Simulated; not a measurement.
**WO (nonet): correlated methods under varied settings**

Aim: run WO (nonet) at one geometry under a spread of methods and options, and see what each costs and gives.

Program: an electronic-structure code, Gaussian basis. Level of theory: the settings change from run to run. These are calculated values, not measurements.

17 further runs of the same task are left out: 2 for a known fault of the program, 5 that didn't finish, 10 set aside as unsound or not needed. Runs told in other sessions of the task aren't counted.

## 1. The system

The geometry is a PBE0/def2-TZVP stationary point (not a proven minimum) of the parent state, kept for this charge and spin. No spin-orbit coupling is included. Elements past krypton take def2 core potentials.

2 atoms, charge 0, spin multiplicity 9.

Atoms are counted from 1 here; the program's logs count them from 0.

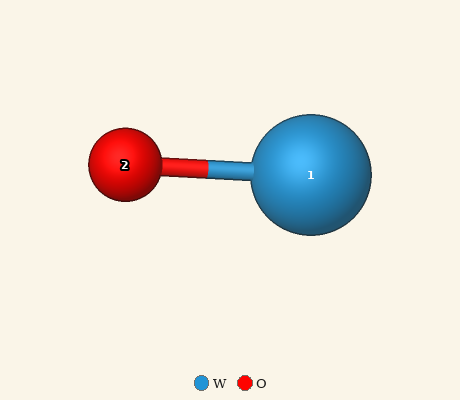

The geometry (tungsten blue, oxygen red); atoms are numbered from 1 in the order of the file.

As a file:

```xyz
2
OW
W     0.0000    0.0000    0.0000
O     0.0000    0.0000    1.9946
```

## 2. MP2 on ROHF/def2-SVP

in.yaml reads:

```yaml
crystal:
  periodic: [false, false, false]
  atoms:
    - {symbol: W, position_ang: [0.000000, 0.000000, 0.000000]}
    - {symbol: O, position_ang: [0.000000, 0.000000, 1.994600]}
basis:
  gaussian: {orbitals: def2-SVP}
magnetization: {spin_polarized: false, initial_magnetization: 8}
correlation: {method: mp2, electrons: all}
output: {forces: true}
```

Command:

```sh
dft run in.yaml --threads 1 --pin off --events-out ev --progress --plain --max-ram 2393MiB
```

The program printed:

```text
Functional definition: HF
  name "HF"
  cite "Fock, Z. Phys. 61, 126 (1930) doi:10.1007/BF01340294"
  parent pbe
  exchange = exact_x
  correlation = 0
443 factors; integrals over basis functions are off by at most 1.0e-3 eV
mean field evaluation 1: about -3833.5742 eV, gradient 2.2e1 eV
mean field evaluation 2: about -3833.8038 eV, gradient 2.2e1 eV
mean field evaluation 4: about -3835.9178 eV, gradient 1.9e0 eV
mean field evaluation 8: about -3835.9652 eV, gradient 2.4e-1 eV
mean field evaluation 16: about -3835.0558 eV, gradient 7.6e0 eV
mean field evaluation 32: about -3834.9126 eV, gradient 4.6e-5 eV
mean field evaluation 64: about -3835.9118 eV, gradient 1.5e0 eV
mean field evaluation 96: about -3833.5736 eV, gradient 2.0e1 eV
mean field -3835.96656207 eV, -140.9691710445 hartree, gradient 5.5e-6 eV, S^2 20.000000; 14 other end points of the search recorded, 0 dependent functions left out
mean field evaluation 128: about -3835.7968 eV, gradient 5.3e0 eV
mean field evaluation 160: about -3836.0979 eV, gradient 1.7e0 eV
mean field evaluation 192: about -3829.5209 eV, gradient 2.6e1 eV
mean field evaluation 224: about -3832.7783 eV, gradient 5.7e0 eV
mean field evaluation 256: about -3835.6493 eV, gradient 3.3e-4 eV
reference -3835.96656207 eV, -140.9691710445 hartree; 15, 7 occupied and 31, 39 virtual orbitals, 443 factors
second order -7.87343678 eV of doubles, -0.19025639 eV of singles
the calculation of the forces begins
Total energy: -3844.03025524 eV, -141.2655063029 hartree
Atom 0 at     0.000000     0.000000     0.000000 Å, force     0.000000     0.000000    -8.751996 eV/Å
Atom 1 at     0.000000     0.000000     1.994600 Å, force    -0.000000    -0.000000     8.751996 eV/Å
Dipole moment:     0.000000     0.000000     1.031082 e Å
```

Run time: 2.4 s. Hardware: 1 thread of Arm Neoverse V1, shared host.

## 3. HF (ROHF)/def2-SVP

Edit in.yaml of step 2 so:

```diff
@@ -8,3 +8,4 @@
 magnetization: {spin_polarized: false, initial_magnetization: 8}
-correlation: {method: mp2, electrons: all}
-output: {forces: true}
+hamiltonian: {xc: hf}
+scf: {lower_state_search: light}
+output: {orbitals: {seedname: orbitals}}
```

Launched as before.

The program printed:

```text
Functional definition: HF
  name "HF"
  cite "Fock, Z. Phys. 61, 126 (1930) doi:10.1007/BF01340294"
  parent pbe
  exchange = exact_x
  correlation = 0
443 factors; integrals over basis functions are off by at most 1.0e-3 eV
mean field evaluation 1: about -3833.5742 eV, gradient 2.2e1 eV
mean field evaluation 2: about -3833.8038 eV, gradient 2.2e1 eV
mean field evaluation 4: about -3835.9178 eV, gradient 1.9e0 eV
mean field evaluation 8: about -3835.9652 eV, gradient 2.4e-1 eV
mean field evaluation 16: about -3824.9073 eV, gradient 2.5e2 eV
mean field evaluation 32: about -3835.3556 eV, gradient 2.9e0 eV
mean field evaluation 64: about -3835.3929 eV, gradient 5.9e-1 eV
mean field evaluation 96: about -3834.9124 eV, gradient 5.4e-2 eV
mean field -3835.96656207 eV, -140.9691710445 hartree, gradient 1.6e-5 eV, S^2 20.000000; 3 other end points of the search recorded, 0 dependent functions left out
reference -3835.96656207 eV, -140.9691710445 hartree; 15, 7 occupied and 31, 39 virtual orbitals, 443 factors
Total energy: -3835.96656207 eV, -140.9691710445 hartree
```

It took 1 s on 1 thread of Arm Neoverse V1, shared host.

## 4. BCCD on ROHF/def2-SVP

Edit in.yaml of step 3 so:

```diff
@@ -8,4 +8,4 @@
 magnetization: {spin_polarized: false, initial_magnetization: 8}
-hamiltonian: {xc: hf}
-scf: {lower_state_search: light}
-output: {orbitals: {seedname: orbitals}}
+hamiltonian: {pseudopotentials: {relativity: scalar}}
+correlation: {method: bccd, electrons: outside_noble_gas}
+output: {forces: true}
```

Same command.

The program printed, shortened:

```text
Functional definition: HF
  name "HF"
  cite "Fock, Z. Phys. 61, 126 (1930) doi:10.1007/BF01340294"
  parent pbe
[...]
443 factors; integrals over basis functions are off by at most 1.0e-3 eV
[...]
mean field -3837.31923279 eV, -141.0188807765 hartree, gradient 5.5e-6 eV, S^2 20.000000; 21 other end points of the search recorded, 0 dependent functions left out
[...]
determinant -3837.31923279 eV, -141.0188807765 hartree, with singles and doubles -3842.47868212 eV, -141.2084870424 hartree
determinant -3836.74729188 eV, -140.9978623359 hartree, with singles and doubles -3841.88116853 eV, -141.1865288228 hartree
determinant -3836.26577948 eV, -140.9801670815 hartree, with singles and doubles -3841.13609406 eV, -141.1591478412 hartree
determinant -3835.39082280 eV, -140.9480130167 hartree, with singles and doubles -3840.20299710 eV, -141.1248571605 hartree
[...]
determinant -3833.93451512 eV, -140.8944946964 hartree, with singles and doubles -3838.67975330 eV, -141.0688789831 hartree
determinant -3833.90412314 eV, -140.8933778120 hartree, with singles and doubles -3838.63351524 eV, -141.0671797657 hartree
5 core orbitals not correlated: weight in the atoms' cores, before any rotation towards them, 0.985 or more for the frozen orbitals, at most 0.013 for the correlated occupied ones
reference -3837.31923279 eV, -141.0188807765 hartree; 10, 2 occupied and 31, 39 virtual orbitals, 443 factors
second order -4.42687245 eV of doubles, -0.10519391 eV of singles
cycle   1  -5.15639893 eV  change    3.1e-3 eV  update   3.1e-3
[...]
cycle  13  -5.15551387 eV  change    4.6e-8 eV  update   1.5e-7
[...]
Total energy: -3842.47474666 eV, -141.2083424169 hartree
Relativity: scalar
Atom 0 at     0.000000     0.000000     0.000000 Å, force     0.000000     0.000000    -8.848980 eV/Å
Atom 1 at     0.000000     0.000000     1.994600 Å, force     0.000000    -0.000000     8.848980 eV/Å
Dipole moment:    -0.000000     0.000000     1.072285 e Å
```

It took 11 s on 1 thread of Arm Neoverse V1, shared host.

From the report: correlation -5.1555 eV; largest double amplitude 0.04.

## 5. The runs in one table

```csv
level,correlated,functions,energy (eV),time
MP2 on ROHF/def2-SVP,all,46,-3844.0303,2.4 s
HF (ROHF)/def2-SVP,,46,-3835.9666,1 s
BCCD on ROHF/def2-SVP (relativity set),outside noble gas,46,-3842.4747,11 s
```

## 6. Summary of results

| quantity | value |
| --- | --- |
| runs | 3 |
| quickest | HF (ROHF)/def2-SVP, 1 s |
| slowest | BCCD on ROHF/def2-SVP (relativity set), 11 s |

In words: Total energies in different bases, with other cores or another treatment of relativity can't be set against each other. BCCD on ROHF/def2-SVP (relativity set) took 11 times as long as HF (ROHF)/def2-SVP; the jobs differ in more than the method.
